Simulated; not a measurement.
## Run report: Al12O, geometry relaxation (part 1 of 2)

System: Al12O (slab, 13 atoms in the cell).
Method: DFT PBE, scalar-relativistic, plane waves, PAW, PAW set soft_1, no spin polarisation.

The structure derives from an entry of the Crystallography Open Database. The input holds or restrains some coordinates. Forces given for the steps count only the free coordinates. Figures and captions count atoms from 1; the log counts them from 0 in places.

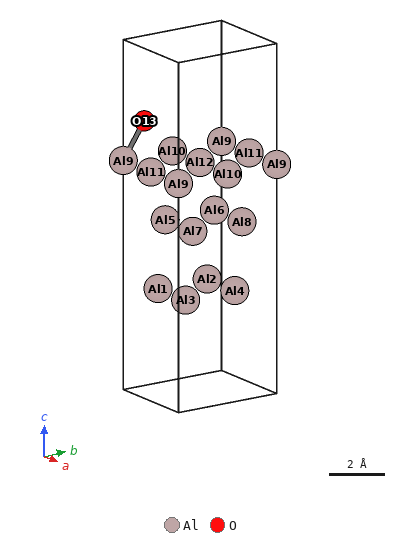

Fig. 1: The input geometry (ball-and-stick view of the cell of the calculation, with the vacuum cut short, seen slightly off an axis; bonded neighbours outside the cell are drawn too; atoms are numbered from 1 in the order of the input). An atom can appear more than once, as a periodic image.

### Input file
```yaml
crystal:
  lattice:
    - [5.7135165838, 0.0, 0.0]
    - [-2.8567582919, 4.9480505065, 0.0]
    - [0.0, 0.0, 20.1013781936]
  atoms:
    - { symbol: Al, position: [0.3333333333, 0.1666666667, 0.1989913309] }
    - { symbol: Al, position: [0.3333333333, 0.6666666667, 0.1989913309] }
    - { symbol: Al, position: [0.8333333333, 0.1666666667, 0.1989913309] }
    - { symbol: Al, position: [0.8333333333, 0.6666666667, 0.1989913309] }
    - { symbol: Al, position: [0.1666666667, 0.3333333333, 0.3134471578] }
    - { symbol: Al, position: [0.1666666667, 0.8333333333, 0.3134471578] }
    - { symbol: Al, position: [0.6666666667, 0.3333333333, 0.3134471578] }
    - { symbol: Al, position: [0.6666666667, 0.8333333333, 0.3134471578] }
    - { symbol: Al, position: [0.0, 0.0, 0.4278999236] }
    - { symbol: Al, position: [0.0, 0.5, 0.4278999236] }
    - { symbol: Al, position: [0.5, 0.0, 0.4278999236] }
    - { symbol: Al, position: [0.5, 0.5, 0.4278999236] }
    - { symbol: O, position: [0.0833333333, 0.1666666667, 0.4990502871] }
basis:
  ecutwfc: 420
kpoints:
  mp_grid: { grid: [6, 6, 1] }
hamiltonian:
  xc: pbe
  pseudopotentials: { kind: paw, paw: { folder: soft_1 } }
scf:
  occupations: { method: gaussian, width: 0.1 }
output:
  forces: true
  eigenvalues: true
  write_density: true
  write_potential: true
  elf: true
  volumetric_format: npy
relax:
  adjacent_minimum: "off"
  f_tol: 0.025
  max_steps: 16
  constraints:
    - { sites: [0, 1, 2, 3, 4, 5, 6, 7, 8, 9, 10, 11] }
    - { sites: [12], fix: xy }
efield:
  axis: 3
  dipole_correction: true
  ramp_width: 0.04
```

Run on 4 threads of Arm Neoverse N1, 98 GiB of memory available, shared host.

Command:
```bash
dft run input.yaml --threads 4 --pin off --max-ram 12288MiB --backend cpu --events-out ev --progress --plain --runs-dir out
```

### What the program printed
```
Engine: dft, aarch64-unknown-linux-gnu
Pseudopotentials: kind: paw
Pseudopotential: Al, paw, valence charge 3, recommended cutoff 420 eV (normal), [file]
Pseudopotential: O, paw, valence charge 6, recommended cutoff 420 eV (normal), [file]
Functional definition: PBE
  parameter kappa = 0.804
  parameter beta = 0.06672455060314922
  exchange = pbe_x(kappa = kappa, mu = beta*pi^2/3)
  correlation = pbe_c(beta = beta)
Crystal: 13 atoms, lattice volume = 568.281 Å³
Basis set: ecut = 420 eV, 11155 PW (Γ), exchange–correlation on 80×80×270 points (8 copies of the dense FFT grid, shifted against one another)
Bands: 34, of which v1, the nominal top of the filled ones, is band 21 counted from 1 (20 counted from 0)
Symmetry: 2 space group operations
Space group: Cm (ITA 8), of the structure as read, at distance tolerance 8.3e-5 Å
k-points: 13 of 36 (time reversal used)
Non-local potential: Al, projectors of the file, l = 0: 2, l = 1: 2, l = 2: 1
Non-local potential: O, projectors of the file, l = 0: 2, l = 1: 2, l = 2: 1
PAW form: soft (Blöchl's): semilocal exchange-correlation on the pseudo side does not see the compensation charge
PAW one-centre angular grid: Al, 110 points (default); XC on 64 Gauss nodes
PAW one-centre angular grid: O, 110 points (default); XC on 64 Gauss nodes
Initial density: superposition of atomic densities (neutral atoms: chi_scale 0, normalization atom)
Initial wavefunctions: pseudopotential atomic-orbital guess
Functional: x = pbe(κ = 0.804, μ = 0.2195149727645171), c = pbe(β = 0.06672455060314922)
SCF iter   1: F=—  HF=-7018.776800 eV  |F-HF|=—  |Δ(HF+E_count)|=         —  Δρ=4.32e-2  dr2=2.15e1  ethr=3.10e-3  p=0.000 e·Å  D=3.13e-7 V/Å  ΔV_dip=-0.00 eV  dr2_dipole=2.88e0  V_vac-E_F(+/−)=6.80/6.80 eV  ⟨swp⟩=9.8  Hψ=2894  notcnv=0  defer=1
efield: sawtooth ramp at fractional position 0.8290 (placed from the atoms, in the widest stretch of the axis that holds none; the zero of the levels goes with the place), width 0.0400; the density the first Hamiltonian is built on has a dipole p = 0.000 e·Å; the dipole correction subtracts the counter field D = 3.13e-7 V/Å, which shifts the + side's vacuum level by -0.00 eV against the − side's; the planar-averaged density in the ramp window peaks in size at 2.5e-7 e/Å³
preconditioner: auto → LDOS  [metal: Δε(μ)=0.022 eV  Ē_g=6.793 eV  σ=0.100 eV  W_gap=0.12  n_scr=52 (ndim 8)  ℏωp=9.9 eV  f_vac=0.492  D(μ)=6.99/eV (n_scr^D=38)  β→1.0]
SCF iter   2: F=—  HF=-7015.677118 eV  |F-HF|=—  |Δ(HF+E_count)|=    3.10e0  Δρ=4.45e-2  dr2=1.35e1  ethr=3.10e-3  p=-0.193 e·Å  D=-6.14e-2 V/Å  ΔV_dip=1.23 eV  dr2_dipole=1.21e0  V_vac-E_F(+/−)=4.72/3.49 eV  ⟨swp⟩=4.0  Hψ=1397  notcnv=0  defer=63
SCF iter   3: F=—  HF=-7014.339591 eV  |F-HF|=—  |Δ(HF+E_count)|=    1.34e0  Δρ=8.16e-3  dr2=9.30e-1  ethr=3.10e-3  p=-0.163 e·Å  D=-5.20e-2 V/Å  ΔV_dip=1.05 eV  dr2_dipole=2.36e-1  V_vac-E_F(+/−)=5.52/4.47 eV  ⟨swp⟩=3.2  Hψ=1164  notcnv=0  defer=61
SCF iter   4: F=—  HF=-7014.228138 eV  |F-HF|=—  |Δ(HF+E_count)|=   1.11e-1  Δρ=2.91e-3  dr2=1.34e-1  ethr=2.21e-3  p=-0.276 e·Å  D=-8.79e-2 V/Å  ΔV_dip=1.77 eV  dr2_dipole=1.44e-2  V_vac-E_F(+/−)=5.84/4.07 eV  ⟨swp⟩=1.9  Hψ=506  notcnv=0  defer=61
SCF iter   5: F=—  HF=-7014.210239 eV  |F-HF|=—  |Δ(HF+E_count)|=   1.79e-2  Δρ=8.57e-4  dr2=8.11e-3  ethr=3.18e-4  p=-0.249 e·Å  D=-7.92e-2 V/Å  ΔV_dip=1.59 eV  dr2_dipole=5.72e-4  V_vac-E_F(+/−)=5.59/4.00 eV  ⟨swp⟩=2.2  Hψ=721  notcnv=0  defer=61
SCF iter   6: F=—  HF=-7014.210262 eV  |F-HF|=—  |Δ(HF+E_count)|=   2.27e-5  Δρ=4.40e-4  dr2=2.50e-3  ethr=1.93e-5  p=-0.255 e·Å  D=-8.13e-2 V/Å  ΔV_dip=1.63 eV  dr2_dipole=6.43e-4  V_vac-E_F(+/−)=5.59/3.96 eV  ⟨swp⟩=2.5  Hψ=660  notcnv=0  defer=61
SCF iter   7: F=—  HF=-7014.210114 eV  |F-HF|=—  |Δ(HF+E_count)|=   1.48e-4  Δρ=3.99e-5  dr2=2.16e-5  ethr=5.94e-6  p=-0.251 e·Å  D=-7.99e-2 V/Å  ΔV_dip=1.61 eV  dr2_dipole=7.29e-6  V_vac-E_F(+/−)=5.58/3.97 eV  ⟨swp⟩=2.0  Hψ=501  notcnv=0  defer=61
SCF iter   8: F=-7014.210123 eV  HF=-7014.210123 eV  |F-HF|=2.89e-7  |Δ(HF+E_count)|=   8.43e-6  Δρ=1.23e-5  dr2=1.33e-6  ethr=3.72e-8  p=-0.252 e·Å  D=-8.01e-2 V/Å  ΔV_dip=1.61 eV  dr2_dipole=4.39e-8  V_vac-E_F(+/−)=5.58/3.97 eV  ⟨swp⟩=32.4  Hψ=5562  notcnv=0
SCF 1 converged in 8 iterations: F = -7014.210123 eV  dr2 = 1.33e-6
  Residual-converged pass: ⟨swp⟩=1.1  Hψ=495  notcnv=0  max |occ|·‖R‖ = 7.0e-9 eV (tolerance 1.0e-8 eV)  dr2=1.33e-6  dr2_onsite=2.14e-8  max |Δocc| = 2.4e-10
  greatest PAW one-centre occupation: 0.876 electrons in one spin orbital (limit 2), on the O atom at site 12 (counted from 0), in its partial waves of l = 0
relax step   1: F+E_penalty+E_count = -7014.21012296 eV  Δ(F+E_penalty+E_count) = +0.000e0 eV  max|allowed force component| = 5.705e-1 eV/Å  Δτ_max = 0.0000 Å  (8 SCF iters, dr2 threshold 1.56e-5 eV, accepted)
Initial density: handed on by an earlier stage of this run
Initial wavefunctions: those handed on with the density
iter 1 solved again at ethr=2.92e-6 eV; its pass at ethr=3.10e-3 eV (dr2=1.22e-3 eV) is discarded
SCF iter   1: F=—  HF=-7014.214965 eV  |F-HF|=—  |Δ(HF+E_count)|=         —  Δρ=4.49e-4  dr2=1.09e-3  ethr=2.92e-6  p=-0.252 e·Å  D=-8.01e-2 V/Å  ΔV_dip=1.61 eV  dr2_dipole=3.70e-6  V_vac-E_F(+/−)=5.58/3.97 eV  ⟨swp⟩=2.2  Hψ=1293  notcnv=0  defer=1
efield: sawtooth ramp at fractional position 0.8290 (handed on by an earlier solve), width 0.0400; the density the first Hamiltonian is built on has a dipole p = -0.252 e·Å; the dipole correction subtracts the counter field D = -8.01e-2 V/Å, which shifts the + side's vacuum level by +1.61 eV against the − side's; the planar-averaged density in the ramp window peaks in size at 7.9e-7 e/Å³
preconditioner: auto → LDOS  [metal: Δε(μ)=0.017 eV  Ē_g=6.184 eV  σ=0.100 eV  W_gap=0.09  n_scr=52 (ndim 8)  ℏωp=9.9 eV  f_vac=0.520  D(μ)=4.03/eV (n_scr^D=6)  β→1.0]
SCF iter   2: F=—  HF=-7014.214718 eV  |F-HF|=—  |Δ(HF+E_count)|=   2.47e-4  Δρ=2.46e-4  dr2=4.07e-4  ethr=2.59e-6  p=-0.258 e·Å  D=-8.22e-2 V/Å  ΔV_dip=1.65 eV  dr2_dipole=4.16e-5  V_vac-E_F(+/−)=5.62/3.97 eV  ⟨swp⟩=2.0  Hψ=659  notcnv=0  defer=1
SCF iter   3: F=—  HF=-7014.214637 eV  |F-HF|=—  |Δ(HF+E_count)|=   8.11e-5  Δρ=3.79e-5  dr2=6.77e-5  ethr=9.68e-7  p=-0.254 e·Å  D=-8.10e-2 V/Å  ΔV_dip=1.63 eV  dr2_dipole=2.98e-5  V_vac-E_F(+/−)=5.60/3.97 eV  ⟨swp⟩=2.0  Hψ=657  notcnv=0  defer=1
SCF iter   4: F=-7014.214631 eV  HF=-7014.214631 eV  |F-HF|=4.01e-7  |Δ(HF+E_count)|=   6.24e-6  Δρ=8.76e-6  dr2=4.70e-7  ethr=4.84e-8  p=-0.255 e·Å  D=-8.13e-2 V/Å  ΔV_dip=1.63 eV  dr2_dipole=6.96e-8  V_vac-E_F(+/−)=5.60/3.97 eV  ⟨swp⟩=21.3  Hψ=4504  notcnv=0
SCF 2 converged in 4 iterations: F = -7014.214631 eV  dr2 = 4.70e-7
relax step   2: F+E_penalty+E_count = -7014.21463146 eV  Δ(F+E_penalty+E_count) = -4.509e-3 eV  max|allowed force component| = 3.143e-1 eV/Å  Δτ_max = 0.0102 Å  (4 SCF iters, dr2 threshold 2.03e-5 eV, accepted)
SCF iter   1: F=—  HF=-7014.217126 eV  |F-HF|=—  |Δ(HF+E_count)|=         —  Δρ=5.72e-4  dr2=1.75e-3  ethr=4.00e-5  p=-0.255 e·Å  D=-8.13e-2 V/Å  ΔV_dip=1.63 eV  dr2_dipole=6.36e-6  V_vac-E_F(+/−)=5.60/3.97 eV  ⟨swp⟩=2.0  Hψ=913  notcnv=0  defer=2
efield: sawtooth ramp at fractional position 0.8290 (handed on by an earlier solve), width 0.0400; the density the first Hamiltonian is built on has a dipole p = -0.255 e·Å; the dipole correction subtracts the counter field D = -8.13e-2 V/Å, which shifts the + side's vacuum level by +1.63 eV against the − side's; the planar-averaged density in the ramp window peaks in size at 7.8e-7 e/Å³
preconditioner: auto → LDOS  [metal: Δε(μ)=0.018 eV  Ē_g=6.177 eV  σ=0.100 eV  W_gap=0.10  n_scr=52 (ndim 8)  ℏωp=9.9 eV  f_vac=0.520  D(μ)=4.00/eV (n_scr^D=6)  β→1.0]
SCF iter   2: F=—  HF=-7014.216810 eV  |F-HF|=—  |Δ(HF+E_count)|=   3.16e-4  Δρ=3.24e-4  dr2=7.05e-4  ethr=4.16e-6  p=-0.263 e·Å  D=-8.38e-2 V/Å  ΔV_dip=1.68 eV  dr2_dipole=7.25e-5  V_vac-E_F(+/−)=5.66/3.97 eV  ⟨swp⟩=2.2  Hψ=824  notcnv=0  defer=2
SCF iter   3: F=—  HF=-7014.216672 eV  |F-HF|=—  |Δ(HF+E_count)|=   1.38e-4  Δρ=5.02e-5  dr2=1.19e-4  ethr=1.68e-6  p=-0.258 e·Å  D=-8.23e-2 V/Å  ΔV_dip=1.65 eV  dr2_dipole=5.30e-5  V_vac-E_F(+/−)=5.63/3.97 eV  ⟨swp⟩=2.0  Hψ=658  notcnv=0  defer=2
iter 4 did not close the SCF: its close was put off until two iterations running show no level that it waits for move by more than its bar (scf_convergence_deferred on its scf_iter line)
SCF iter   4: F=-7014.216661 eV  HF=-7014.216661 eV  |F-HF|=2.59e-7  |Δ(HF+E_count)|=   1.12e-5  Δρ=1.17e-5  dr2=1.01e-6  ethr=1.47e-8  p=-0.259 e·Å  D=-8.26e-2 V/Å  ΔV_dip=1.66 eV  dr2_dipole=2.14e-7  V_vac-E_F(+/−)=5.63/3.97 eV  ⟨swp⟩=20.0  Hψ=4697  notcnv=0
SCF iter   5: F=-7014.216662 eV  HF=-7014.216662 eV  |F-HF|=2.57e-8  |Δ(HF+E_count)|=   1.01e-6  Δρ=1.87e-6  dr2=7.87e-8  ethr=2.41e-9  p=-0.260 e·Å  D=-8.26e-2 V/Å  ΔV_dip=1.66 eV  dr2_dipole=2.78e-8  V_vac-E_F(+/−)=5.63/3.97 eV  ⟨swp⟩=12.9  Hψ=3414  notcnv=0
SCF 3 converged in 5 iterations: F = -7014.216662 eV  dr2 = 7.87e-8
  greatest PAW one-centre occupation: 0.875 electrons in one spin orbital (limit 2), on the O atom at site 12 (counted from 0), in its partial waves of l = 0
relax step   3: F+E_penalty+E_count = -7014.21666205 eV  Δ(F+E_penalty+E_count) = -2.031e-3 eV  max|allowed force component| = 8.462e-3 eV/Å  Δτ_max = 0.0127 Å  (5 SCF iters, dr2 threshold 6.17e-6 eV, accepted)
iter 1 solved again at ethr=1.53e-10 eV; its pass at ethr=3.10e-3 eV (dr2=6.41e-8 eV) is discarded
SCF iter   1: F=—  HF=-7014.216687 eV  |F-HF|=—  |Δ(HF+E_count)|=         —  Δρ=2.29e-6  dr2=6.71e-8  ethr=1.53e-10  p=-0.260 e·Å  D=-8.26e-2 V/Å  ΔV_dip=1.66 eV  dr2_dipole=3.04e-9  V_vac-E_F(+/−)=5.63/3.97 eV  ⟨swp⟩=1.0  Hψ=1196  notcnv=0
efield: sawtooth ramp at fractional position 0.8290 (handed on by an earlier solve), width 0.0400; the density the first Hamiltonian is built on has a dipole p = -0.260 e·Å; the dipole correction subtracts the counter field D = -8.26e-2 V/Å, which shifts the + side's vacuum level by +1.66 eV against the − side's; the planar-averaged density in the ramp window peaks in size at 7.9e-7 e/Å³
preconditioner: auto → LDOS  [metal: Δε(μ)=0.018 eV  Ē_g=6.180 eV  σ=0.100 eV  W_gap=0.10  n_scr=52 (ndim 8)  ℏωp=9.9 eV  f_vac=0.520  D(μ)=3.99/eV (n_scr^D=6)  β→1.0]
SCF iter   2: F=-7014.216662 eV  HF=-7014.216662 eV  |F-HF|=4.87e-8  |Δ(HF+E_count)|=   2.53e-5  Δρ=2.09e-6  dr2=9.90e-8  ethr=1.53e-10  p=-0.260 e·Å  D=-8.26e-2 V/Å  ΔV_dip=1.66 eV  dr2_dipole=6.26e-11  V_vac-E_F(+/−)=5.63/3.97 eV  ⟨swp⟩=13.2  Hψ=3488  notcnv=0
SCF 4 converged in 2 iterations: F = -7014.216662 eV  dr2 = 9.90e-8
relax step   4: F+E_penalty+E_count = -7014.21666207 eV  Δ(F+E_penalty+E_count) = -2.447e-8 eV  max|allowed force component| = 8.494e-3 eV/Å  Δτ_max = 0.0000 Å  (2 SCF iters, accepted)
```

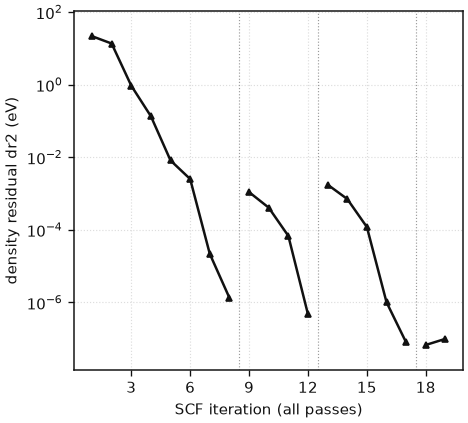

Fig. 2: Convergence of the self-consistent field: density residual dr2 against the SCF iteration. The dotted lines part the SCF passes of the relaxation: geometry steps, rejected trials and re-solves on a re-selected basis. The passes take 8, 4, 5 and 2 iterations.

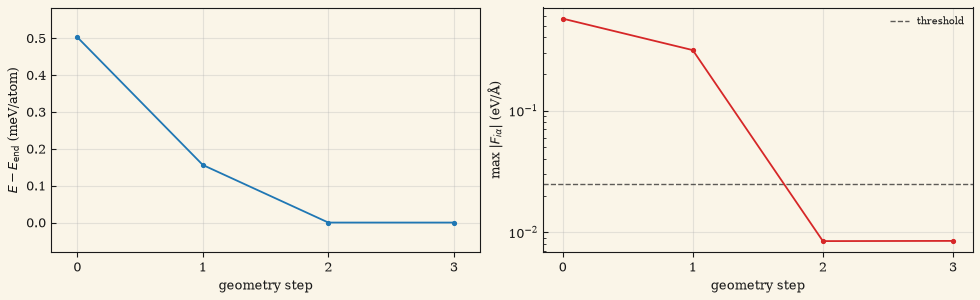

Fig. 3: Progress of the restrained relaxation, step by step (the first geometry is step 0 here and step 1 in the log).

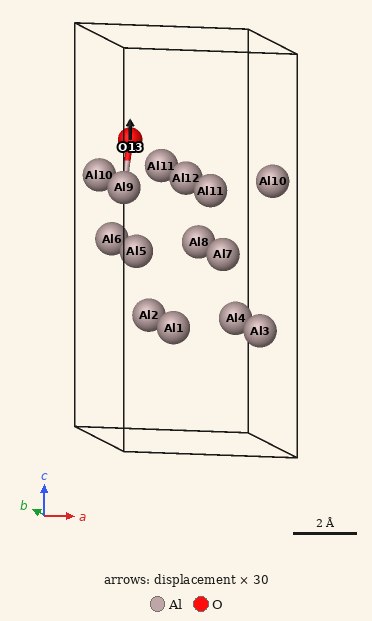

Fig. 4: The starting structure with the displacements as black arrows, magnified 30 times (ball-and-stick view of the cell of the calculation, with the vacuum cut short, seen slightly off an axis). Over 3 geometry steps the energy falls by 0.5 meV per atom. Largest force component: 0.57 eV/Å at the start, 0.0085 eV/Å at the end. O13 moves most: 0.023 Å. Al stays in place. The cell doesn't change. Among the contacts that change: Al9–O13 1.651 → 1.671 Å. (Atoms are counted from 1 in the order of the input.)
